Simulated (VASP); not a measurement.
## LaOs2: the relaxed cell at several levels

How close do the usual functionals, with and without dispersion, come to the cell of LaOs2? The levels: PBEsol, LDA, PBE, r2SCAN and PBEsol + D3(BJ). The start is a cell from a database of measured crystal structures.

Method: PBEsol; plane waves and PAW (La, Os), in the first sound run; inputs show where later runs differ, in VASP 6.6.1.

### Step 1. Set-up

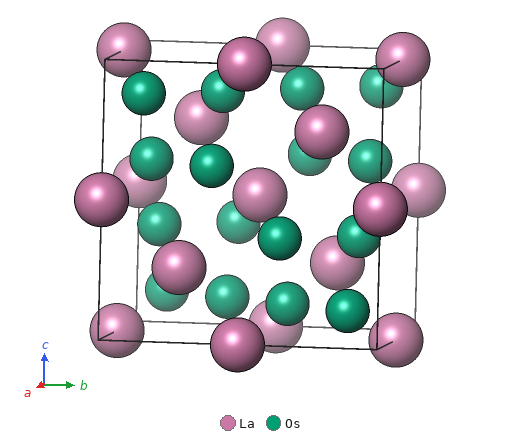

The starting structure, seen slightly off an axis (lanthanum pink, osmium teal). This picture shows the conventional cell, with its axes. Some periodic images of atoms are drawn too.

Structure file:

```
La Os
1.0
     0.00000    3.87150    3.87150
     3.87150    0.00000    3.87150
     3.87150    3.87150    0.00000
La Os
2 4
Direct
  0.00000 0.00000 0.00000
  0.25000 0.25000 0.25000
  0.62500 0.62500 0.62500
  0.12500 0.62500 0.62500
  0.62500 0.62500 0.12500
  0.62500 0.12500 0.62500
```

### Step 2. Relaxation with PBEsol

Properties are meant for the cell that this level of theory prefers, so cell and atoms are relaxed first (ISIF = 3) until forces and stress are small; EDIFFG sets the threshold. PBEsol restores the gradient expansion of exchange and is tuned for the cells of solids.

File INCAR:

```
SYSTEM = LaOs2
PREC = Accurate
ENCUT = 520
EDIFF = 1E-06
NELM = 100
ISMEAR = -1
SIGMA = 0.05
LREAL = .FALSE.
ALGO = Normal
GGA = PS
NBANDS = 33
LASPH = .TRUE.
LORBIT = 11
LWAVE = .FALSE.
LCHARG = .FALSE.
KPAR = 2
IBRION = 2
NSW = 60
ISIF = 3
EDIFFG = -0.01
```

File POSCAR:

```
LaOs2
1.0
    0.0000000000      3.8715000000      3.8715000000
    3.8715000000      0.0000000000      3.8715000000
    3.8715000000      3.8715000000      0.0000000000
La Os
2 4
Direct
    0.0000000000      0.0000000000      0.0000000000
    0.2500000000      0.2500000000      0.2500000000
    0.6250000000      0.6250000000      0.6250000000
    0.1250000000      0.6250000000      0.6250000000
    0.6250000000      0.6250000000      0.1250000000
    0.6250000000      0.1250000000      0.6250000000
```

File KPOINTS:

```
Automatic mesh
0
Gamma
5 5 5
0 0 0
```

Potentials, in the order of the species: La and Os (PBE family, release 64).

Run with:

```sh
$ mpirun -np 2 vasp_std
```

Output:

```text
[banner, memory and clock lines left out]
running    2 mpi-ranks, on    1 nodes
 distrk:  each k-point on    1 cores,    2 groups
 distr:  one band on    1 cores,    1 groups

 POSCAR found type information on POSCAR LaOs
 POSCAR found :  2 types and       6 ions
|                                                                             |
|               ----> ADVICE to this user running VASP <----                  |
|                                                                             |
|     You enforced a specific xc type in the INCAR file but a different       |
|     [... a line on the potential file left out ...]
|     I HOPE YOU KNOW WHAT YOU ARE DOING!                                     |
|                                                                             |

 LDA part: xc-table for (Slater+PW92), standard interpolation
 POSCAR, INCAR and KPOINTS ok, starting setup
 FFT: planning ... GRIDC
 FFT: planning ... GRID_SOFT
 FFT: planning ... GRID
 WAVECAR not read
 entering main loop
       N       E                     dE             d eps       ncg     rms          rms(c)
DAV:   1     0.475342207651E+03    0.47534E+03   -0.20938E+04   668   0.239E+03
DAV:   2     0.705161970106E+02   -0.40483E+03   -0.38936E+03   796   0.403E+02
DAV:   3    -0.348707429915E+02   -0.10539E+03   -0.10229E+03   964   0.202E+02
DAV:   4    -0.616512089998E+02   -0.26780E+02   -0.26053E+02  1295   0.835E+01
DAV:   5    -0.663332836932E+02   -0.46821E+01   -0.44994E+01  1208   0.373E+01    0.288E+01
DAV:   6    -0.630308248304E+02    0.33025E+01   -0.18295E+02  1160   0.900E+01    0.857E+00
DAV:   7    -0.602569210792E+02    0.27739E+01   -0.21296E+01  1136   0.394E+01    0.588E+00
DAV:   8    -0.605368405688E+02   -0.27992E+00   -0.19915E+01  1184   0.249E+01    0.633E+00
DAV:   9    -0.595951123404E+02    0.94173E+00   -0.88800E+00  1280   0.229E+01    0.726E-01
DAV:  10    -0.596281599237E+02   -0.33048E-01   -0.34680E-01  1216   0.470E+00    0.382E-01
DAV:  11    -0.596280125606E+02    0.14736E-03   -0.12543E-02  1256   0.880E-01    0.168E-01
DAV:  12    -0.596277974088E+02    0.21515E-03   -0.42519E-03  1280   0.413E-01    0.740E-02
DAV:  13    -0.596278194201E+02   -0.22011E-04   -0.11294E-03  1296   0.233E-01    0.480E-02
DAV:  14    -0.596277934652E+02    0.25955E-04   -0.69479E-05  1232   0.608E-02    0.290E-02
DAV:  15    -0.596277914071E+02    0.20581E-05   -0.14441E-05  1288   0.205E-02    0.210E-02
DAV:  16    -0.596277886281E+02    0.27790E-05   -0.50964E-05  1240   0.454E-02    0.624E-03
DAV:  17    -0.596277898177E+02   -0.11896E-05   -0.10330E-05  1176   0.179E-02    0.469E-03
DAV:  18    -0.596277895351E+02    0.28259E-06   -0.82067E-07   488   0.985E-03
   1 F= -.59627790E+02 E0= -.59595289E+02  d E =-.596278E+02
 curvature:   0.00 expect dE= 0.000E+00 dE for cont linesearch  0.000E+00
 trial: gam= 0.00000 g(F)=  0.988E-52 g(S)=  0.446E+00 ort = 0.000E+00 (trialstep = 0.100E+01)
 search vector abs. value=  0.446E+00
 bond charge predicted
       N       E                     dE             d eps       ncg     rms          rms(c)
DAV:   1    -0.620689925291E+02   -0.24412E+01   -0.83862E+01   917   0.657E+01    0.156E+01
DAV:   2    -0.598218188100E+02    0.22472E+01   -0.95503E+00  1216   0.230E+01    0.485E+00
DAV:   3    -0.592988097709E+02    0.52301E+00   -0.15763E+00  1007   0.127E+01    0.193E+00
DAV:   4    -0.592632648382E+02    0.35545E-01   -0.57538E-01  1312   0.538E+00    0.904E-01
DAV:   5    -0.592675573494E+02   -0.42925E-02   -0.48017E-02  1264   0.211E+00    0.521E-01
DAV:   6    -0.592742668751E+02   -0.67095E-02   -0.19188E-02  1312   0.990E-01    0.417E-01
DAV:   7    -0.592768310557E+02   -0.25642E-02   -0.12540E-02  1309   0.841E-01    0.193E-01
DAV:   8    -0.592768092257E+02    0.21830E-04   -0.18814E-03  1296   0.409E-01    0.624E-02
DAV:   9    -0.592768217279E+02   -0.12502E-04   -0.35474E-04  1296   0.158E-01    0.251E-02
DAV:  10    -0.592768255217E+02   -0.37937E-05   -0.53429E-05  1288   0.678E-02    0.137E-02
DAV:  11    -0.592768258832E+02   -0.36155E-06   -0.16579E-05  1088   0.267E-02    0.536E-03
DAV:  12    -0.592768258130E+02    0.70236E-07   -0.61177E-07   464   0.112E-02
   2 F= -.59276826E+02 E0= -.59240186E+02  d E =0.350964E+00
[...]
3 F= -.59695715E+02 E0= -.59662730E+02  d E =-.679252E-01
 curvature:  -0.14 expect dE=-0.510E-04 dE for cont linesearch -0.510E-04
 ZBRENT: interpolating
 opt :   0.2988  next Energy=   -59.695764 (dE=-0.680E-01)
 bond charge predicted
       N       E                     dE             d eps       ncg     rms          rms(c)
DAV:   1    -0.596959331627E+02   -0.21866E-03   -0.46600E-03   922   0.468E-01    0.106E-01
DAV:   2    -0.596957953257E+02    0.13784E-03   -0.61148E-04  1198   0.159E-01    0.353E-02
DAV:   3    -0.596957677413E+02    0.27584E-04   -0.11585E-04  1032   0.107E-01    0.170E-02
DAV:   4    -0.596957653613E+02    0.23801E-05   -0.33182E-05  1296   0.417E-02    0.525E-03
DAV:   5    -0.596957658379E+02   -0.47662E-06   -0.14340E-06   600   0.148E-02
   4 F= -.59695766E+02 E0= -.59662762E+02  d E =-.679763E-01
 curvature:  -0.13 expect dE=-0.662E-07 dE for cont linesearch -0.662E-07
 trial: gam=-0.00107 g(F)=  0.397E-50 g(S)=  0.509E-06 ort = 0.476E-03 (trialstep = 0.860E+00)
 search vector abs. value=  0.101E-09
 reached required accuracy - stopping structural energy minimisation
```

Wall time 75 s (2 MPI ranks of AMD EPYC 9R45, shared host); peak memory 0.54 GiB.

The logs omit lines about the potential files and the build; timing stands in the text.

Parts of OUTCAR (step 2):

```text
ion  position               nearest neighbor table
   1  0.000  0.000  0.000-   4 3.21   6 3.21   5 3.21   3 3.21   4 3.21   5 3.21   3 3.21   4 3.21
                             6 3.21   3 3.21   5 3.21   6 3.21   2 3.35   2 3.35   2 3.35   2 3.35
   2  0.250  0.250  0.250-   4 3.21   6 3.21   5 3.21   3 3.21   4 3.21   6 3.21   3 3.21   4 3.21
                             5 3.21   3 3.21   5 3.21   6 3.21   1 3.35   1 3.35   1 3.35   1 3.35
   3  0.625  0.625  0.625-   4 2.74   5 2.74   6 2.74   5 2.74   6 2.74   4 2.74   1 3.21   2 3.21
                             1 3.21   2 3.21   1 3.21   2 3.21
   4  0.125  0.625  0.625-   3 2.74   5 2.74   6 2.74   3 2.74   5 2.74   6 2.74   1 3.21   2 3.21
                             2 3.21   1 3.21   2 3.21   1 3.21
   5  0.625  0.625  0.125-   3 2.74   3 2.74   4 2.74   6 2.74   6 2.74   4 2.74   1 3.21   2 3.21
                             1 3.21   2 3.21   1 3.21   2 3.21
   6  0.625  0.125  0.625-   3 2.74   5 2.74   3 2.74   4 2.74   5 2.74   4 2.74   1 3.21   2 3.21
                             1 3.21   2 3.21   1 3.21   2 3.21

  LATTYP: Found a face centered cubic cell.
 ALAT       =     7.7430000000

 Subroutine GETGRP returns: Found 48 space group operations
 (whereof 24 operations were pure point group operations)

The static configuration has the point symmetry T_d .
 The point group associated with its full space group is O_h .

 Found     10 irreducible k-points:

   k-points           NKPTS =     10   k-points in BZ     NKDIM =     10   number of bands    NBANDS=     33

   dimension x,y,z NGX =    42 NGY =   42 NGZ =   42
   dimension x,y,z NGXF=    84 NGYF=   84 NGZF=   84

   ENCUT  =  520.0 eV  38.22 Ry    6.18 a.u.  10.18 10.18 10.18*2*pi/ulx,y,z

   NELECT =      54.0000    total number of electrons

 k-points in reciprocal lattice and weights: Automatic mesh
   0.00000000  0.00000000  0.00000000       0.008
   0.20000000  0.00000000  0.00000000       0.064
   0.40000000  0.00000000  0.00000000       0.064
   0.20000000  0.20000000  0.00000000       0.048
   0.40000000  0.20000000  0.00000000       0.192
  -0.40000000  0.20000000  0.00000000       0.192
  -0.20000000  0.20000000  0.00000000       0.096
   0.40000000  0.40000000  0.00000000       0.048
  -0.40000000  0.40000000  0.00000000       0.096
  -0.40000000  0.40000000  0.20000000       0.192

 average (electrostatic) potential at core
       1 -93.2156       2 -93.2156       3 -42.2873       4 -42.2873       5 -42.2873
       6 -42.2873

 E-fermi :   9.2276

 k-point     1 :       0.0000    0.0000    0.0000
  band No.  band energies     occupation
    ...
     19       8.4862      2.00000
     20       8.4862      2.00000
     21       8.9541      1.99162
     22       8.9541      1.99162
     23       8.9541      1.99162
     24       9.3862      0.08051
     25       9.3862      0.08051
     26       9.3862      0.08051
     27       9.4302      0.03414
     28       9.4302      0.03414
    ...

 k-point     2 :       0.2000    0.0000    0.0000
  band No.  band energies     occupation
    ...
     21       8.4129      2.00000
     22       8.7586      1.99983
     23       8.7586      1.99983
     24       9.0622      1.92936
     25       9.2716      0.58597
     26       9.2894      0.45053
     27       9.2894      0.45053
     28       9.6918      0.00019
     29       9.6918      0.00019
     30      10.0628      0.00000
    ...

 k-point     3 :       0.4000    0.0000    0.0000
  band No.  band energies     occupation
    ...
     23       8.0631      2.00000
     24       8.0631      2.00000
     25       9.1069      1.83573
     26       9.2345      0.93138
     27       9.2345      0.93138
     28       9.7918      0.00003
     29       9.7918      0.00003
     30      10.4919      0.00000
     31      10.5409      0.00000
     32      10.5409      0.00000
    ...

  Total       -0.0045916     -0.0045916     -0.0045916      0.0000000      0.0000000      0.0000000
  in kB       -0.0653943     -0.0653943     -0.0653943      0.0000000      0.0000000      0.0000000
  external PRESSURE =      -0.0653943 kB  Pullay stress =       0.0000000 kB

  energy-cutoff  :      520.00
  volume of cell :      112.49
      direct lattice vectors                 reciprocal lattice vectors
     0.000000000  3.831489153  3.831489153    -0.130497564  0.130497564  0.130497564
     3.831489153 -0.000000000  3.831489153     0.130497564 -0.130497564  0.130497564
     3.831489153  3.831489153 -0.000000000     0.130497564  0.130497564 -0.130497564

 POSITION                                       TOTAL-FORCE (eV/Angst)
 -----------------------------------------------------------------------------------
      7.66298      3.83149      3.83149        -0.000000     -0.000000     -0.000000
      1.91574      1.91574      1.91574         0.000000      0.000000      0.000000
      4.78936      4.78936      4.78936        -0.000000     -0.000000      0.000000
      4.78936      2.87362      2.87362        -0.000000     -0.000000     -0.000000
      2.87362      2.87362      4.78936        -0.000000     -0.000000     -0.000000
      2.87362      4.78936      2.87362        -0.000000     -0.000000      0.000000
 -----------------------------------------------------------------------------------
    total drift:                                0.000000      0.000000      0.000000

  FREE ENERGIE OF THE ION-ELECTRON SYSTEM (eV)
  ---------------------------------------------------
  free  energy   TOTEN  =       -59.6957658379 eV

  energy  without entropy=      -59.6297578498  energy(sigma->0) =      -59.66276184

 reached required accuracy - stopping structural energy minimisation

 total charge
# of ion       s       p       d       f       tot
--------------------------------------------------
    1        2.075   5.600   0.911   0.220   8.806
    2        2.075   5.600   0.911   0.220   8.806
    3        0.709   0.559   5.997   0.000   7.265
    4        0.709   0.559   5.997   0.000   7.265
    5        0.709   0.559   5.997   0.000   7.265
    6        0.709   0.559   5.997   0.000   7.265
--------------------------------------------------
tot          6.986  13.437  25.811   0.440  46.674

[... 3 further parts left out ...]
```

CONTCAR:

```
LaOs2
   1.00000000000000
     0.0000000000000000    3.8314891525230172    3.8314891525230172
     3.8314891525230172   -0.0000000000000000    3.8314891525230172
     3.8314891525230172    3.8314891525230172   -0.0000000000000000
  La              Os
     2     4
Direct
     0.0000000000000000    1.0000000000000000    1.0000000000000000
     0.2500000000000000    0.2500000000000000    0.2500000000000000
     0.6250000000000000    0.6250000000000000    0.6250000000000000
     0.1250000000000000    0.6250000000000000    0.6250000000000000
     0.6250000000000000    0.6250000000000000    0.1250000000000000
     0.6250000000000000    0.1250000000000000    0.6250000000000000
```

The k-mesh is coarse for a metal. The PAW data sets were made with PBE, which is usual practice but a small mismatch for other functionals. The run keeps the 48 symmetry operations of its start, so it cannot find a distortion of lower symmetry.

Step by step:

```csv
step,energy less that of the first step (eV),largest force (eV/Å),pressure (GPa),volume (Å³)
1,0.0000,0.0000,-5.94,116.06
2,0.3510,0.0000,17.79,104.42
3,-0.0679,0.0000,-0.18,112.58
4,-0.0680,0.0000,-0.01,112.49
```

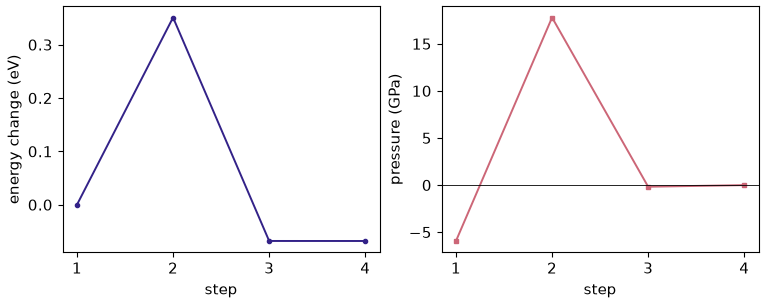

Energy and pressure along the relaxation.

```csv
"conventional cell, symmetrised",before,after,change
a (Å),7.743,7.663,-1.0 %
b (Å),7.743,7.663,-1.0 %
c (Å),7.743,7.663,-1.0 %
volume (Å³/atom),19.34,18.75,-3.1 %
```

Final coordinates:

```cif
data_structure
_symmetry_space_group_name_H-M 'P 1'
_symmetry_Int_Tables_number 1
_cell_length_a 5.4185
_cell_length_b 5.4185
_cell_length_c 5.4185
_cell_angle_alpha 60.000
_cell_angle_beta 60.000
_cell_angle_gamma 60.000
_cell_volume 112.49
loop_
_atom_site_label
_atom_site_type_symbol
_atom_site_fract_x
_atom_site_fract_y
_atom_site_fract_z
_atom_site_occupancy
La1 La 0.00000 0.00000 0.00000 1
La2 La 0.25000 0.25000 0.25000 1
Os3 Os 0.62500 0.62500 0.62500 1
Os4 Os 0.12500 0.62500 0.62500 1
Os5 Os 0.62500 0.62500 0.12500 1
Os6 Os 0.62500 0.12500 0.62500 1
```

Numbers from this step:

```
electrons                       : 54
bands                           : 33
irreducible k points            : 10
symmetry operations             : 48
free energy (TOTEN)             : -59.6958 eV
energy at zero smearing         : -59.6628 eV
Fermi energy                    : 9.228 eV
pressure                        : -0.006539 GPa
metallic                        : yes
SCF cycles over all ionic steps : 46
```

It ends with forces that vanish by symmetry and a pressure of -0.01 GPa. The volume lies -3.1 % from that of the database's start, which holds the thermal and zero-point expansion of its experiment. The conventional cell has a = 7.663 Å.

(Continued in part 2 of 3.)

[Lines on the potential files, build, host, timing and source positions are cut from VASP's logs without a mark.]

[Logs are printed without paths, hosts, clocks, repeated set-up lines and the standing remarks that a program may print on its own settings, such as how far it seeks lower states.]

[Hosts, paths, dates, database ids (printed as entryN), source tags and the programs' standing remarks are cut or masked in the printed files.]

[A measured line is paired with the nearest computed mode of its activity, which favours agreement.]

[In band tables of VASP the shares of atoms and orbitals are scaled to a sum of 1 inside the atoms' spheres.]
